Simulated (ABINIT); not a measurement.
# Run report: TbSe, phonon calculation (part 1 of 4)

System: TbSe (2 atoms in the cell).
Method: Kohn-Sham DFT of a periodic cell, LDA, JTH PAW LDA v2.0, spin-polarised (ABINIT 10.8.3).

The structure derives from an entry of the Crystallography Open Database.

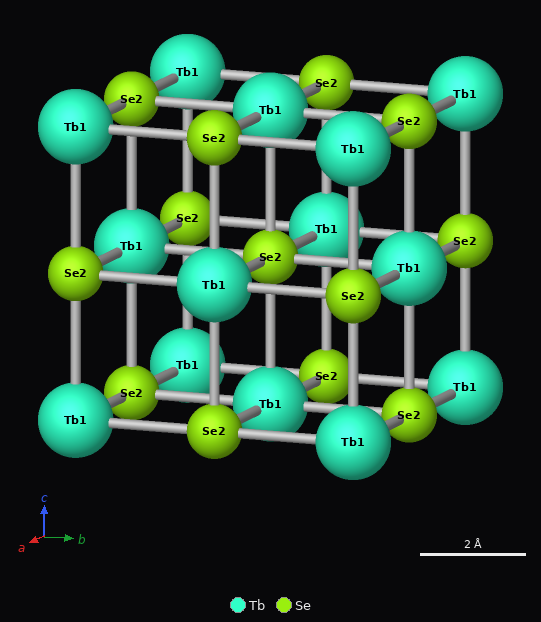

**Figure 1.** The structure as given in the input (ball-and-stick view of the cell 4 times as large as that of the calculation, set on its symmetry axes, seen slightly off an axis; atoms are numbered from 1 in the order of the input). An atom can appear more than once, as a periodic image. Near neighbours in the periodic cell (some may lie outside the picture): Tb has 6 Se at 2.87 Å; Se has 6 Tb at 2.87 Å.

**The input**
```
ndtset 2

pp_dirpath "./"
pseudos "Tb.LDA_PW-JTH.xml, Se.LDA_PW-JTH.xml"

acell 7.6713432611 7.6713432611 7.6713432611
rprim
     0.0000000000     0.7071067812     0.7071067812
     0.7071067812     0.0000000000     0.7071067812
     0.7071067812     0.7071067812     0.0000000000
ntypat 2
znucl 65 34
natom 2
typat 1 2
xred
            0.0            0.0            0.0
            1/2            1/2            1/2

ecut 15.0
pawecutdg 30.0

ngkpt 4 4 4
nshiftk 4
shiftk
     0.5000000000     0.5000000000     0.5000000000
     0.5000000000     0.0000000000     0.0000000000
     0.0000000000     0.5000000000     0.0000000000
     0.0000000000     0.0000000000     0.5000000000

ixc 7

nband 25
occopt 3
tsmear 0.00183747

nsppol 2
spinat
     0.0000000000     0.0000000000     6.0000000000
     0.0000000000     0.0000000000     0.0000000000

nstep 80

prteig 0
prtebands 0
prtwf 0
prtden 0
prtpot 0

kptopt1 1
tolvrs1 1.0e-11
prtwf1 1
tolwfr1 1.0e-14
nbdbuf1 4
nline1 6

rfphon2 1
rfatpol2 1 2
rfdir2 1 1 1
getwfk2 1
kptopt2 2
nqpt2 1
qpt2 0.0 0.0 0.0
tolvrs2 1.0e-8
```

**File mrgddb.in**
```
merged_DDB
TbSe
2
runo_DS1_DDB
runo_DS2_DDB
```

**File anaddb.abi**
```
ddb_filepath "merged_DDB"
output_file "anaddb.abo"
outdata_prefix "ana"
asr 1
chneut 0
dipdip 0
dieflag 0
enunit 0
eivec 1
nph1l 1
qph1l 0.0 0.0 0.0 1.0
```

Hardware: 1 thread of AMD EPYC (Zen 5), 32 GiB of memory available, shared host.

Launched with:
```bash
abinit run.abi > log 2>&1
mrgddb < mrgddb.in > mrgddb.log 2>&1
anaddb anaddb.abi > anaddb.log 2>&1
```

**Log**
```
.Version 10.8.3 of ABINIT
 DATASET    1 : space group Fm -3 m (#225); Bravais cF (face-center cubic)
================================================================================
 Values of the parameters that define the memory need for DATASET  1.
     intxc =       0    ionmov =       0      iscf =      17    lmnmax =      32
     lnmax =       8     mgfft =      30  mpssoang =       4    mqgrid =    3001
     natom =       2  nloc_mem =       2    nspden =       2   nspinor =       1
    nsppol =       2      nsym =      48    n1xccc =       1    ntypat =       2
    occopt =       3   xclevel =       1
       mpw =         905          nfft =       27000          nkpt =          10
 PAW method is used; the additional fine FFT grid is defined by:
   mgfftf=        40    nfftf =     64000
================================================================================
================================================================================

 DATASET    2 : space group Fm -3 m (#225); Bravais cF (face-center cubic)
================================================================================
 Values of the parameters that define the memory need for DATASET  2 (RF).
     intxc =       0      iscf =       7    lmnmax =      32     lnmax =       8
     mgfft =      30  mpssoang =       4    mqgrid =    3001     natom =       2
  nloc_mem =       2    nspden =       2   nspinor =       1    nsppol =       2
      nsym =      48    n1xccc =       1    ntypat =       2    occopt =       3
   xclevel =       1
      nfft =       27000          nkpt =         128
================================================================================
================================================================================

--------------------------------------------------------------------------------
------------- Echo of variables that govern the present computation ------------
--------------------------------------------------------------------------------
 -outvars: echo values of preprocessed input variables --------
            acell      7.6713432611E+00  7.6713432611E+00  7.6713432611E+00 Bohr
              amu      1.58925340E+02  7.89600000E+01
             ecut      1.50000000E+01 Hartree
           getwfk1          0
           getwfk2          1
             iscf1         17
             iscf2          7
              ixc           7
           jdtset        1    2
                       outvar_i_n : Printing only first  50 k-points.
           kptopt1          1
           kptopt2          2
         kptrlatt        4   -4    4     -4    4    4     -4   -4    4
          kptrlen      4.33956707E+01
            natom           2
            nband1         25
            nband2         25
           nbdbuf1          4
           nbdbuf2          2
           ndtset           2
            ngfft          30      30      30
          ngfftdg          40      40      40
             nkpt1         10
             nkpt2        128
            nline1          6
            nline2          4
             nqpt1          0
             nqpt2          1
           nspden           2
           nsppol           2
            nstep          80
             nsym          48
           ntypat           2
                       prtocc : prtvol=0, do not print more k-points.
                       1.000000  1.000000  1.000000  1.000000  1.000000  1.000000
                       1.000000  1.000000  1.000000  1.000000  1.000000  1.000000
                       1.000000  0.000000  0.000000  0.000000  0.000000  0.000000
                       0.000000  0.000000  0.000000  0.000000  0.000000  0.000000
                       0.000000
                       1.000000  1.000000  1.000000  1.000000  1.000000  1.000000
                       1.000000  1.000000  1.000000  1.000000  1.000000  1.000000
                       1.000000  0.000000  0.000000  0.000000  0.000000  0.000000
                       0.000000  0.000000  0.000000  0.000000  0.000000  0.000000
                       0.000000
                       1.000000  1.000000  1.000000  1.000000  1.000000  1.000000
                       1.000000  1.000000  1.000000  1.000000  1.000000  1.000000
                       1.000000  0.000000  0.000000  0.000000  0.000000  0.000000
                       0.000000  0.000000  0.000000  0.000000  0.000000  0.000000
                       0.000000
                       1.000000  1.000000  1.000000  1.000000  1.000000  1.000000
                       1.000000  1.000000  1.000000  1.000000  1.000000  1.000000
                       1.000000  0.000000  0.000000  0.000000  0.000000  0.000000
                       0.000000  0.000000  0.000000  0.000000  0.000000  0.000000
                       0.000000
                       1.000000  1.000000  1.000000  1.000000  1.000000  1.000000
                       1.000000  1.000000  1.000000  1.000000  1.000000  1.000000
                       1.000000  0.000000  0.000000  0.000000  0.000000  0.000000
                       0.000000  0.000000  0.000000  0.000000  0.000000  0.000000
                       0.000000
                       1.000000  1.000000  1.000000  1.000000  1.000000  1.000000
                       1.000000  1.000000  1.000000  1.000000  1.000000  1.000000
                       1.000000  0.000000  0.000000  0.000000  0.000000  0.000000
                       0.000000  0.000000  0.000000  0.000000  0.000000  0.000000
                       0.000000
                       1.000000  1.000000  1.000000  1.000000  1.000000  1.000000
                       1.000000  1.000000  1.000000  1.000000  1.000000  1.000000
                       1.000000  0.000000  0.000000  0.000000  0.000000  0.000000
                       0.000000  0.000000  0.000000  0.000000  0.000000  0.000000
                       0.000000
                       1.000000  1.000000  1.000000  1.000000  1.000000  1.000000
                       1.000000  1.000000  1.000000  1.000000  1.000000  1.000000
                       1.000000  0.000000  0.000000  0.000000  0.000000  0.000000
                       0.000000  0.000000  0.000000  0.000000  0.000000  0.000000
                       0.000000
                       1.000000  1.000000  1.000000  1.000000  1.000000  1.000000
                       1.000000  1.000000  1.000000  1.000000  1.000000  1.000000
                       1.000000  0.000000  0.000000  0.000000  0.000000  0.000000
                       0.000000  0.000000  0.000000  0.000000  0.000000  0.000000
                       0.000000
                       1.000000  1.000000  1.000000  1.000000  1.000000  1.000000
                       1.000000  1.000000  1.000000  1.000000  1.000000  1.000000
                       1.000000  0.000000  0.000000  0.000000  0.000000  0.000000
                       0.000000  0.000000  0.000000  0.000000  0.000000  0.000000
                       0.000000
                       1.000000  1.000000  1.000000  1.000000  1.000000  1.000000
                       1.000000  1.000000  1.000000  1.000000  1.000000  1.000000
                       1.000000  0.000000  0.000000  0.000000  0.000000  0.000000
                       0.000000  0.000000  0.000000  0.000000  0.000000  0.000000
                       0.000000
                       1.000000  1.000000  1.000000  1.000000  1.000000  1.000000
                       1.000000  1.000000  1.000000  1.000000  1.000000  1.000000
                       1.000000  0.000000  0.000000  0.000000  0.000000  0.000000
                       0.000000  0.000000  0.000000  0.000000  0.000000  0.000000
                       0.000000
                       1.000000  1.000000  1.000000  1.000000  1.000000  1.000000
                       1.000000  1.000000  1.000000  1.000000  1.000000  1.000000
                       1.000000  0.000000  0.000000  0.000000  0.000000  0.000000
                       0.000000  0.000000  0.000000  0.000000  0.000000  0.000000
                       0.000000
                       1.000000  1.000000  1.000000  1.000000  1.000000  1.000000
                       1.000000  1.000000  1.000000  1.000000  1.000000  1.000000
                       1.000000  0.000000  0.000000  0.000000  0.000000  0.000000
                       0.000000  0.000000  0.000000  0.000000  0.000000  0.000000
                       0.000000
                       1.000000  1.000000  1.000000  1.000000  1.000000  1.000000
                       1.000000  1.000000  1.000000  1.000000  1.000000  1.000000
                       1.000000  0.000000  0.000000  0.000000  0.000000  0.000000
                       0.000000  0.000000  0.000000  0.000000  0.000000  0.000000
                       0.000000
                       1.000000  1.000000  1.000000  1.000000  1.000000  1.000000
                       1.000000  1.000000  1.000000  1.000000  1.000000  1.000000
                       1.000000  0.000000  0.000000  0.000000  0.000000  0.000000
                       0.000000  0.000000  0.000000  0.000000  0.000000  0.000000
                       0.000000
                       1.000000  1.000000  1.000000  1.000000  1.000000  1.000000
                       1.000000  1.000000  1.000000  1.000000  1.000000  1.000000
                       1.000000  0.000000  0.000000  0.000000  0.000000  0.000000
                       0.000000  0.000000  0.000000  0.000000  0.000000  0.000000
                       0.000000
                       1.000000  1.000000  1.000000  1.000000  1.000000  1.000000
                       1.000000  1.000000  1.000000  1.000000  1.000000  1.000000
                       1.000000  0.000000  0.000000  0.000000  0.000000  0.000000
                       0.000000  0.000000  0.000000  0.000000  0.000000  0.000000
                       0.000000
                       1.000000  1.000000  1.000000  1.000000  1.000000  1.000000
                       1.000000  1.000000  1.000000  1.000000  1.000000  1.000000
                       1.000000  0.000000  0.000000  0.000000  0.000000  0.000000
                       0.000000  0.000000  0.000000  0.000000  0.000000  0.000000
                       0.000000
                       1.000000  1.000000  1.000000  1.000000  1.000000  1.000000
                       1.000000  1.000000  1.000000  1.000000  1.000000  1.000000
                       1.000000  0.000000  0.000000  0.000000  0.000000  0.000000
                       0.000000  0.000000  0.000000  0.000000  0.000000  0.000000
                       0.000000
                       1.000000  1.000000  1.000000  1.000000  1.000000  1.000000
                       1.000000  1.000000  1.000000  1.000000  1.000000  1.000000
                       1.000000  0.000000  0.000000  0.000000  0.000000  0.000000
                       0.000000  0.000000  0.000000  0.000000  0.000000  0.000000
                       0.000000
                       1.000000  1.000000  1.000000  1.000000  1.000000  1.000000
                       1.000000  1.000000  1.000000  1.000000  1.000000  1.000000
                       1.000000  0.000000  0.000000  0.000000  0.000000  0.000000
                       0.000000  0.000000  0.000000  0.000000  0.000000  0.000000
                       0.000000
                       1.000000  1.000000  1.000000  1.000000  1.000000  1.000000
                       1.000000  1.000000  1.000000  1.000000  1.000000  1.000000
                       1.000000  0.000000  0.000000  0.000000  0.000000  0.000000
                       0.000000  0.000000  0.000000  0.000000  0.000000  0.000000
                       0.000000
                       1.000000  1.000000  1.000000  1.000000  1.000000  1.000000
                       1.000000  1.000000  1.000000  1.000000  1.000000  1.000000
                       1.000000  0.000000  0.000000  0.000000  0.000000  0.000000
                       0.000000  0.000000  0.000000  0.000000  0.000000  0.000000
                       0.000000
                       1.000000  1.000000  1.000000  1.000000  1.000000  1.000000
                       1.000000  1.000000  1.000000  1.000000  1.000000  1.000000
                       1.000000  0.000000  0.000000  0.000000  0.000000  0.000000
                       0.000000  0.000000  0.000000  0.000000  0.000000  0.000000
                       0.000000
                       1.000000  1.000000  1.000000  1.000000  1.000000  1.000000
                       1.000000  1.000000  1.000000  1.000000  1.000000  1.000000
                       1.000000  0.000000  0.000000  0.000000  0.000000  0.000000
                       0.000000  0.000000  0.000000  0.000000  0.000000  0.000000
                       0.000000
                       1.000000  1.000000  1.000000  1.000000  1.000000  1.000000
                       1.000000  1.000000  1.000000  1.000000  1.000000  1.000000
                       1.000000  0.000000  0.000000  0.000000  0.000000  0.000000
                       0.000000  0.000000  0.000000  0.000000  0.000000  0.000000
                       0.000000
                       1.000000  1.000000  1.000000  1.000000  1.000000  1.000000
                       1.000000  1.000000  1.000000  1.000000  1.000000  1.000000
                       1.000000  0.000000  0.000000  0.000000  0.000000  0.000000
                       0.000000  0.000000  0.000000  0.000000  0.000000  0.000000
                       0.000000
                       1.000000  1.000000  1.000000  1.000000  1.000000  1.000000
                       1.000000  1.000000  1.000000  1.000000  1.000000  1.000000
                       1.000000  0.000000  0.000000  0.000000  0.000000  0.000000
                       0.000000  0.000000  0.000000  0.000000  0.000000  0.000000
                       0.000000
                       1.000000  1.000000  1.000000  1.000000  1.000000  1.000000
                       1.000000  1.000000  1.000000  1.000000  1.000000  1.000000
                       1.000000  0.000000  0.000000  0.000000  0.000000  0.000000
                       0.000000  0.000000  0.000000  0.000000  0.000000  0.000000
                       0.000000
                       1.000000  1.000000  1.000000  1.000000  1.000000  1.000000
                       1.000000  1.000000  1.000000  1.000000  1.000000  1.000000
                       1.000000  0.000000  0.000000  0.000000  0.000000  0.000000
                       0.000000  0.000000  0.000000  0.000000  0.000000  0.000000
                       0.000000
                       1.000000  1.000000  1.000000  1.000000  1.000000  1.000000
                       1.000000  1.000000  1.000000  1.000000  1.000000  1.000000
                       1.000000  0.000000  0.000000  0.000000  0.000000  0.000000
                       0.000000  0.000000  0.000000  0.000000  0.000000  0.000000
                       0.000000
                       1.000000  1.000000  1.000000  1.000000  1.000000  1.000000
                       1.000000  1.000000  1.000000  1.000000  1.000000  1.000000
                       1.000000  0.000000  0.000000  0.000000  0.000000  0.000000
                       0.000000  0.000000  0.000000  0.000000  0.000000  0.000000
                       0.000000
                       1.000000  1.000000  1.000000  1.000000  1.000000  1.000000
                       1.000000  1.000000  1.000000  1.000000  1.000000  1.000000
                       1.000000  0.000000  0.000000  0.000000  0.000000  0.000000
                       0.000000  0.000000  0.000000  0.000000  0.000000  0.000000
                       0.000000
                       1.000000  1.000000  1.000000  1.000000  1.000000  1.000000
                       1.000000  1.000000  1.000000  1.000000  1.000000  1.000000
                       1.000000  0.000000  0.000000  0.000000  0.000000  0.000000
                       0.000000  0.000000  0.000000  0.000000  0.000000  0.000000
                       0.000000
                       1.000000  1.000000  1.000000  1.000000  1.000000  1.000000
                       1.000000  1.000000  1.000000  1.000000  1.000000  1.000000
                       1.000000  0.000000  0.000000  0.000000  0.000000  0.000000
                       0.000000  0.000000  0.000000  0.000000  0.000000  0.000000
                       0.000000
                       1.000000  1.000000  1.000000  1.000000  1.000000  1.000000
                       1.000000  1.000000  1.000000  1.000000  1.000000  1.000000
                       1.000000  0.000000  0.000000  0.000000  0.000000  0.000000
                       0.000000  0.000000  0.000000  0.000000  0.000000  0.000000
                       0.000000
                       1.000000  1.000000  1.000000  1.000000  1.000000  1.000000
                       1.000000  1.000000  1.000000  1.000000  1.000000  1.000000
                       1.000000  0.000000  0.000000  0.000000  0.000000  0.000000
                       0.000000  0.000000  0.000000  0.000000  0.000000  0.000000
                       0.000000
                       1.000000  1.000000  1.000000  1.000000  1.000000  1.000000
                       1.000000  1.000000  1.000000  1.000000  1.000000  1.000000
                       1.000000  0.000000  0.000000  0.000000  0.000000  0.000000
                       0.000000  0.000000  0.000000  0.000000  0.000000  0.000000
                       0.000000
                       1.000000  1.000000  1.000000  1.000000  1.000000  1.000000
                       1.000000  1.000000  1.000000  1.000000  1.000000  1.000000
                       1.000000  0.000000  0.000000  0.000000  0.000000  0.000000
                       0.000000  0.000000  0.000000  0.000000  0.000000  0.000000
                       0.000000
                       1.000000  1.000000  1.000000  1.000000  1.000000  1.000000
                       1.000000  1.000000  1.000000  1.000000  1.000000  1.000000
                       1.000000  0.000000  0.000000  0.000000  0.000000  0.000000
```

Time and hardware: the LDA phonon run behind this took 3.9 min of wall time on one thread of AMD EPYC 9R45 (Zen 5). The machine was shared, so the time is rough.
